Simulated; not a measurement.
# Charge state +2 of H_Be (site 1) in BeH2 (Ibam), part 2 of 2

Aim: the structure, spin and electronic states of H_Be (site 1) in BeH2 (Ibam) with charge +2. The model is a cell of 72 host atoms with 1 Be taken out and 1 H put in.

Plane-wave PAW DFT, PBEsol; relaxation and single points of a defect supercell at fixed charge in a uniform background.

So far: Set-up; Geometry, PBEsol.

## (2) Geometry, PBEsol (continued)

Level of this step: plane-wave PAW DFT, PBEsol; relaxation of all atoms of a defect supercell at fixed charge in a uniform background.

Relaxation path (22 of 31):

| step | energy less that of the first step (eV) | largest force component (eV/Å) |
| --- | --- | --- |
| 1 | 0.0000 | 1.3588 |
| 2 | -1.3306 | 1.2140 |
| 4 | -2.4938 | 1.4224 |
| 5 | -2.9549 | 0.9684 |
| 7 | -3.5975 | 0.9822 |
| 8 | -4.2866 | 1.8751 |
| 10 | -6.5479 | 1.2475 |
| 11 | -6.3198 | 6.5628 |
| 12 | -6.8346 | 0.5113 |
| 14 | -7.0956 | 0.2100 |
| 15 | -7.1849 | 0.3271 |
| 17 | -7.3203 | 0.2021 |
| 18 | -7.4139 | 0.2903 |
| 20 | -7.6802 | 0.3879 |
| 21 | -7.7887 | 0.2298 |
| 22 | -7.8686 | 0.1576 |
| 24 | -7.8913 | 0.7455 |
| 25 | -7.9289 | 0.2643 |
| 27 | -7.9411 | 0.1693 |
| 28 | -7.9445 | 0.0611 |
| 30 | -7.9467 | 0.0222 |
| 31 | -7.9468 | 0.0145 |

Relaxation steps 11, 26, 29 were tried and not accepted.

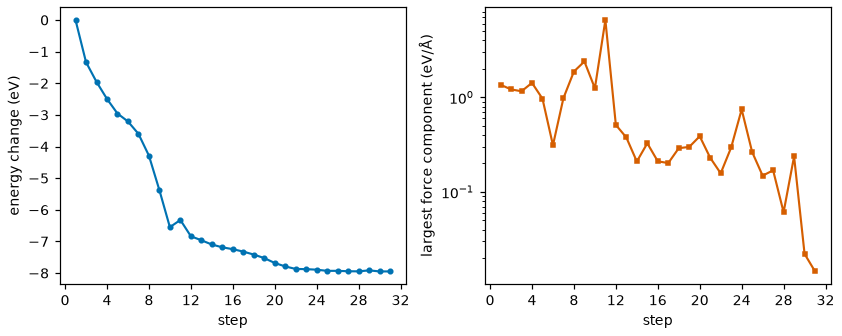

Energy and largest force along the relaxation.

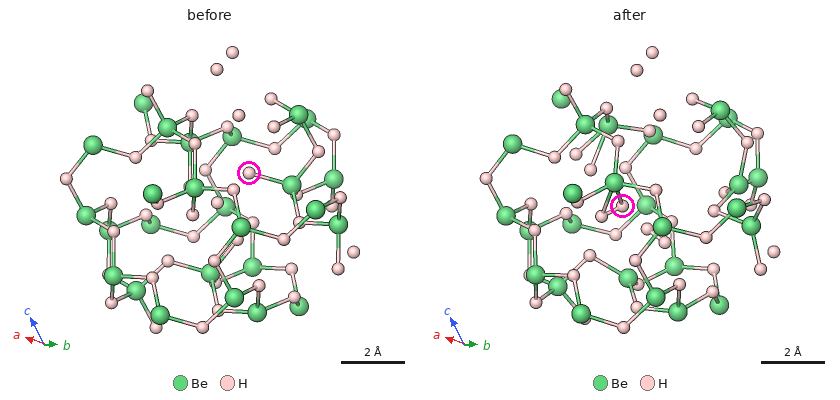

Before and after: the atoms that start within 5 Å of the centre. H53, which moves most, is ringed if it is among them. Bonds to atoms that aren't drawn are left out.

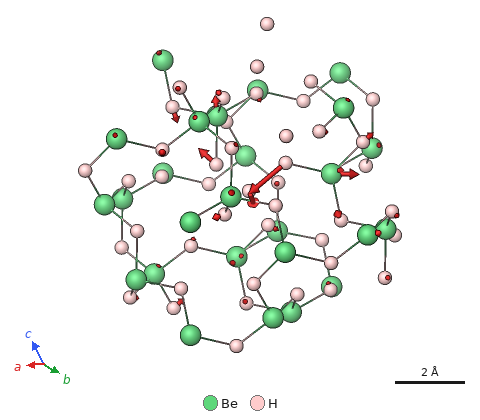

Displacements in the relaxation from the typed sites near the centre, scaled, the mean shift taken out; the longest in the cell stands for 1.97 Å. Bonds to atoms that aren't drawn are left out.

The atoms that moved most (Å, from the sites as typed, ahead of the random displacement, the mean shift of all atoms taken out):

| atom | dx | dy | dz | length |
| --- | --- | --- | --- | --- |
| H53 | -1.559 | 0.686 | 0.987 | 1.968 |
| H21 | -0.615 | -0.965 | -0.376 | 1.205 |
| Be16 | 0.584 | -0.635 | 0.107 | 0.869 |
| H33 | -0.089 | 0.719 | -0.420 | 0.838 |
| H27 | -0.246 | 0.419 | -0.323 | 0.584 |
| Be5 | 0.318 | 0.339 | -0.294 | 0.550 |
| H65 | -0.191 | -0.351 | 0.308 | 0.504 |
| H68 | 0.191 | 0.396 | 0.037 | 0.441 |

The largest force component ends at 0.0145 eV/Å, within the tolerance of 0.02 eV/Å. The energy fell by 7.95 eV, counted from the randomly displaced start.

Neighbours of H21 at the end:

| atom | distance (Å) |
| --- | --- |
| H41 | 0.788 |
| Be14 | 1.713 |
| H55 | 2.029 |
| H53 | 2.118 |
| H61 | 2.359 |
| H70 | 2.434 |
| H58 | 2.576 |
| H66 | 2.643 |
| H33 | 2.661 |
| Be1 | 2.670 |

Among the atoms that came to bonding distance: H58–H53 0.79 Å (from 2.38); H41–H21 0.79 Å (from 1.44); H65–H33 0.88 Å (from 2.13).

## (3) Levels and charges at this geometry

The relaxed structure is kept and the sampling changed to a 2×2×2 shifted mesh. This run also reports how far each state near the gap is spread, and the spin density at the nuclei.

The sampling is now a 2×2×2 shifted mesh.

File qp2_M1.point/input.yaml:

```yaml
crystal:
  checkpoint: "../qp2_M1.relax.run"
  host: checkpoint
total_charge: 2
basis:
  ecutwfc: 420
  xc_grid: 2
hamiltonian:
  xc: pbesol
kpoints:
  mp_grid: { grid: [2, 2, 2], shift: [0.5, 0.5, 0.5] }
magnetization:
  spin_polarized: true
  initial_magnetization: 1
  spin_locking: { lock_magnetization: hard }
scf:
  occupations: { method: fermi_dirac, width: 0.01 }
  max_iter: 60
output:
  forces: true
  eigenvalues: true
  charged_corrections:
    epsilon: [3.63, 3.74, 3.59]
    static_epsilon: [4.37, 5.16, 5.26]
    defect_position: [0.225316, 0.774684, 0.606591]
  eigenstates: { localisation: true }
  populations: true
  efg: {}
checkpoint:
  read: "../qp2_M1.relax.run"
  write: "../qp2_M1.point.run"
  compress: false
  write_wavefunctions: false
  write_every: 100000
```

Launch:

```bash
> dft run input.yaml --threads 4 --pin off --max-ram 7536MiB --backend cpu --events-out ev --progress --plain --runs-dir out
```

Numbers of over 12 decimals in the logs are rounded to 6 here.

What it wrote:

```text
[...]
crystal.checkpoint: the structure is that of <dir>, a `relax` run, at its step 31: its result, under pbesol at a charge of 2 e; 72 atoms read, 0 with a starting moment; crystal.structure_sha256 for this input is
[...]
Crystal: 72 atoms, lattice volume = 527.207 Å³
Basis set: ecut = 420 eV, 10305 PW (Γ), exchange–correlation on 160×120×144 points (8 copies of the dense FFT grid, shifted against one another)
Bands: 119, of which v1, the nominal top of the filled ones, is band 47 counted from 1 (46 counted from 0)
Symmetry: 1 space group operations
[...]
k-points: 4 of 8 (time reversal used)
[...]
Starting moments: Σ|m| = 1 μB on 72 of 72 sites; this step starts from the density that it was given
[...]
iter 1 solved again at ethr=2.06e-6 eV; its pass at ethr=3.10e-3 eV (dr2=1.91e-3 eV) is discarded
[...]
SCF iter   5: F=-2847.289534 eV  HF=-2847.289534 eV  |F-HF|=3.39e-8  |Δ(HF+E_count)|=   5.60e-7  Δρ=7.74e-7 (↑7.74e-7 ↓7.35e-7)  dr2=2.06e-8  dr2_m=1.80e-10  M=1.000 μB ∫|m|=1.085 μB  ethr=1.08e-10  ⟨swp⟩=7.1  Hψ=3696  notcnv=0
SCF 1 converged in 5 iterations: F = -2847.289534 eV  dr2 = 2.06e-8
[...]
SCF converged after 5 iterations
Magnetization: 1.0000 μB (47.0000 up, 46.0000 down)
Absolute magnetization: 1.0855 μB (∫|ρ↑−ρ↓|, with the PAW one-centre terms)
[...]
Per-site moments (μB) at R_I (Å): [(1.9141123059394396e-5, 0.588124), (0.000435818, 0.584160), (0.000266661, 0.589650), [... 69 left out ...]
Free energy (F): -2847.289534 eV
[...]
Internal energy: -2847.289534 eV  (E = F + TS)
E sigma→0 (E₀):  -2847.289534 eV
Fermi energy:    1.686241 (↑ 2.569381, ↓ 0.475795) eV
[...]
--- Forces (eV/Å), atoms counted from 1 ---
  atom   1  Be    -0.00963628     0.00950831     0.00308402
  atom   2  Be    -0.00257115    -0.01036331     0.01450851
  [... 11 atoms left out ...]
  atom  14  Be    -0.04345696     0.07204475    -0.02462948
  [... 6 atoms left out ...]
  atom  21  H      0.00896852    -0.01160536    -0.01021114
  [... 11 atoms left out ...]
  atom  33  H      0.01077170    -0.02437511     0.03280516
  [... 7 atoms left out ...]
  atom  41  H     -0.00776802     0.01494589     0.00659120
  [... 11 atoms left out ...]
  atom  53  H     -0.00952269     0.00375361     0.01204820
  [... 1 atom left out ...]
  atom  55  H     -0.00293585    -0.03742569     0.00489256
  [... 2 atoms left out ...]
  atom  58  H      0.00214483    -0.01051851    -0.00786948
  [... 3 atoms left out ...]
  atom  62  H      0.01974882    -0.00628123    -0.00852113
  [... 5 atoms left out ...]
  atom  68  H     -0.01498674    -0.00516500     0.00572896
  [... 4 atoms left out ...]
  max |Σ_I F_I| component: 3.47e-5 eV/Å
--- PAW observables at the nuclei: V_zz in 10²¹ V/m², potentials from the cell's mean, atoms counted from 1 ---
  [... 2 lines on atoms farther from the defect left out ...]
  atom   2  Be V_zz =    +0.886515   η = 0.2002   by run symmetry: allowed
            electrostatic potential = -235.519809 V   contact ρ = 235.895375 e/Å³   contact ρ_s (e/Å³): all electrons +0.007390, valence +0.007700
  [... 22 lines on atoms farther from the defect left out ...]
  atom  14  Be V_zz =    +0.928728   η = 0.2176   by run symmetry: allowed
[...]
atom  21  H  V_zz =    +2.375386   η = 0.2141   by run symmetry: allowed
[...]
atom  33  H  V_zz =    +1.233518   η = 0.6267   by run symmetry: allowed
[...]
atom  41  H  V_zz =    +2.360319   η = 0.1831   by run symmetry: allowed
[...]
atom  53  H  V_zz =    +2.308492   η = 0.3029   by run symmetry: allowed
[...]
atom  55  H  V_zz =    +0.887809   η = 0.9239   by run symmetry: allowed
[...]
atom  58  H  V_zz =    +2.215507   η = 0.2694   by run symmetry: allowed
[...]
atom  62  H  V_zz =    +1.300494   η = 0.4133   by run symmetry: allowed
[...]
atom  68  H  V_zz =    -0.821351   η = 0.5836   by run symmetry: allowed
[...]
F Makov-Payne    = n/a  (the rows are of the electrons' constant alone; dft place-levels tells what screens the charge)
[...]
--- Band table (eV; the first three rows and the last of 8) ---
[...]
[... further k-points left out ...]
--- Löwdin populations: 72 sites ---
  site symbol       q [e]    m [muB]
     0     Be      0.5768     0.0016
     1     Be      0.5696     0.0008
  [... 11 atoms left out ...]
    13     Be      0.5646     0.0002
  [... 6 atoms left out ...]
    20      H      0.9862     0.0043
  [... 11 atoms left out ...]
    32      H      1.1057     0.2786
  [... 7 atoms left out ...]
    40      H      0.9752     0.0030
  [... 11 atoms left out ...]
    52      H      0.9960     0.0015
  [... 1 atom left out ...]
    54      H      1.5594     0.0001
  [... 2 atoms left out ...]
    57      H      0.9573     0.0011
  [... 3 atoms left out ...]
    61      H      1.5725     0.0006
  [... 5 atoms left out ...]
    67      H      1.5416    -0.0001
  [... 4 atoms left out ...]
  spilling = 0.064992 (of n_electrons = 93.000000)
```

The job ended after 36 s (4 threads of Arm Neoverse V1, shared host; peak memory 1.7 GiB).

The column dr2 measures how far the density is from self-consistency, as an energy; F and HF (Harris–Foulkes) agree once it is small.

Under PBEsol at a 2×2×2 shifted mesh the largest force component on this structure is 0.09 eV/Å.

From eigenstates.tsv, first k-point; energies on the run's zero. The participation number counts the atoms that a state is spread over, of 72; bands count from 0.

| spin | band | energy (eV) | occupation | participation | largest share on | share |
| --- | --- | --- | --- | --- | --- | --- |
| down | 40 | -1.748 | 1.00 | 40.0 | H57 | 0.06 |
| down | 41 | -1.676 | 1.00 | 38.9 | H59 | 0.08 |
| down | 42 | -1.617 | 1.00 | 36.0 | H49 | 0.06 |
| down | 43 | -1.531 | 1.00 | 28.7 | H38 | 0.10 |
| down | 44 | -1.372 | 1.00 | 41.2 | H31 | 0.06 |
| down | 45 | -1.319 | 1.00 | 45.6 | H51 | 0.04 |
| down | 46 | 2.149 | 0.00 | 11.1 | H33 | 0.15 |
| down | 47 | 3.942 | 0.00 | 34.3 | Be8 | 0.07 |
| down | 48 | 4.415 | 0.00 | 60.8 | H53 | 0.04 |
| down | 49 | 4.541 | 0.00 | 59.5 | H42 | 0.04 |
| down | 50 | 4.702 | 0.00 | 64.2 | H42 | 0.03 |
| up | 41 | -1.690 | 1.00 | 37.6 | H59 | 0.09 |
| up | 42 | -1.628 | 1.00 | 36.9 | H49 | 0.06 |
| up | 43 | -1.537 | 1.00 | 27.9 | H38 | 0.11 |
| up | 44 | -1.382 | 1.00 | 41.1 | H31 | 0.06 |
| up | 45 | -1.335 | 1.00 | 45.2 | H32 | 0.04 |
| up | 46 | 1.163 | 1.00 | 9.7 | Be13 | 0.17 |
| up | 47 | 3.912 | 0.00 | 35.4 | Be8 | 0.07 |
| up | 48 | 4.342 | 0.00 | 57.9 | H53 | 0.04 |
| up | 49 | 4.456 | 0.00 | 57.4 | H44 | 0.03 |
| up | 50 | 4.660 | 0.00 | 63.9 | H27 | 0.03 |
| up | 51 | 4.711 | 0.00 | 58.7 | Be23 | 0.03 |

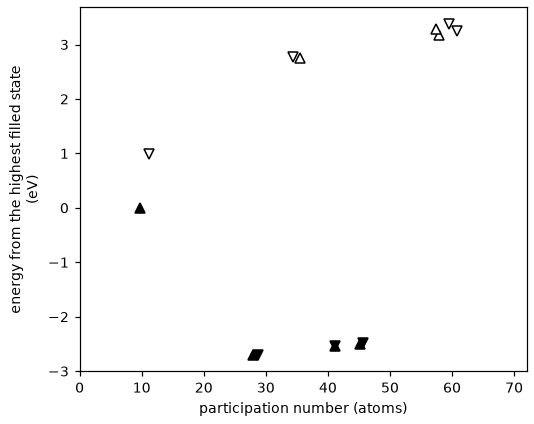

States next to the filling edge at the first k-point: energy against spread. Filled marks are occupied, open marks empty; triangles up and down are the spins.

Under PBEsol at the first k-point of a 2×2×2 shifted mesh, the highest filled state is spin up, spread over 10 of 72 atoms, and the lowest empty one, 0.99 eV above it, is spin down, spread over 11 of 72 atoms.

Löwdin populations of the atoms near the centre, and their excess over far atoms of the same element, which can also hold differences between inequivalent host sites (the log counts sites from 0):

| atom | distance from the centre (Å) | electrons | excess |
| --- | --- | --- | --- |
| H53 | 1.15 | 0.996 | -0.573 |
| H21 | 1.20 | 0.986 | -0.583 |
| H41 | 1.63 | 0.975 | -0.594 |
| H58 | 1.80 | 0.957 | -0.612 |
| H33 | 2.19 | 1.106 | -0.463 |
| H55 | 2.43 | 1.559 | -0.010 |
| Be2 | 2.66 | 0.570 | -0.015 |
| Be14 | 2.67 | 0.565 | -0.020 |

The atoms' spheres hold 0.14 of the 1 μB, none over 0.04 μB.

Contact couplings A = (2/3) μ0 ge μB gN μN ρs / (2S h), for each element's most abundant magnetic isotope:

| atom | isotope | distance from the centre (Å) | contact spin density (e/Å³) | A (MHz) |
| --- | --- | --- | --- | --- |
| H33 | 1H | 2.19 | 0.439 | 290.5 |
| Be5 | 9Be | 2.94 | 0.200 | -18.6 |
| H28 | 1H | 2.89 | -0.0211 | -14.0 |
| H65 | 1H | 3.06 | -0.0197 | -13.0 |
| H64 | 1H | 3.57 | 0.0184 | 12.2 |
| H54 | 1H | 5.79 | -0.0170 | -11.3 |
| Be24 | 9Be | 6.08 | 0.117 | -10.9 |
| Be13 | 9Be | 4.98 | 0.115 | -10.7 |
| H32 | 1H | 3.70 | 0.0136 | 9.0 |
| H37 | 1H | 3.17 | -0.0119 | -7.9 |

## (4) Results

```json
{"charge": "+2", "total moment": "1.00 μB, locked in the input", "energy gained in the first finished relaxation of this state as set up": "7.95 eV, from the randomly displaced start", "largest displacement from the ideal sites": "1.97 Å", "neighbours of H21": "H 0.79, Be 1.71, H 2.03, H 2.12, H 2.36, H 2.43 Å", "move of H21 off its site": "1.20 Å", "highest filled state at the first k-point": "spin up, spread over 10 of 72 atoms", "lowest empty state at the first k-point": "0.99 eV above it, spin down, spread over 11 of 72 atoms", "largest contact hyperfine coupling": "290 MHz (1H, H33)"}
```

**Reading.** At charge +2 the cell relaxes by 7.95 eV from its start (a figure that depends in part on that start) in its first finished relaxation; after the last one (PBEsol) atoms stand up to 1.97 Å from the ideal sites; at the first k-point the highest filled state is spread over 10 of 72 atoms and the lowest empty one lies 0.99 eV above it. The energy fell by 7.947 eV from the randomly displaced start; against the sites as typed, H53 ends farthest off, by 1.97 Å, once the mean shift is taken out. H21 ends 1.20 Å from where it was put, so the defect's name tells the start alone. Keep in mind: the images are only 8.0 Å apart; PBEsol makes the gap too small and tends to spread out bound carriers.

[Logs are printed without paths, hosts, clocks, repeated set-up lines and the standing remarks that a program may print on its own settings, such as how far it seeks lower states.]

[Hosts, paths, dates, database ids (printed as entryN), source tags and the programs' standing remarks are cut or masked in the printed files.]

[A defect's name tells the site on which it was built; relaxed atoms can leave that site.]

[For some hosts the program warned that the k-mesh of the response run may be too coarse for force constants and the static dielectric constant; such warnings are not shown here.]
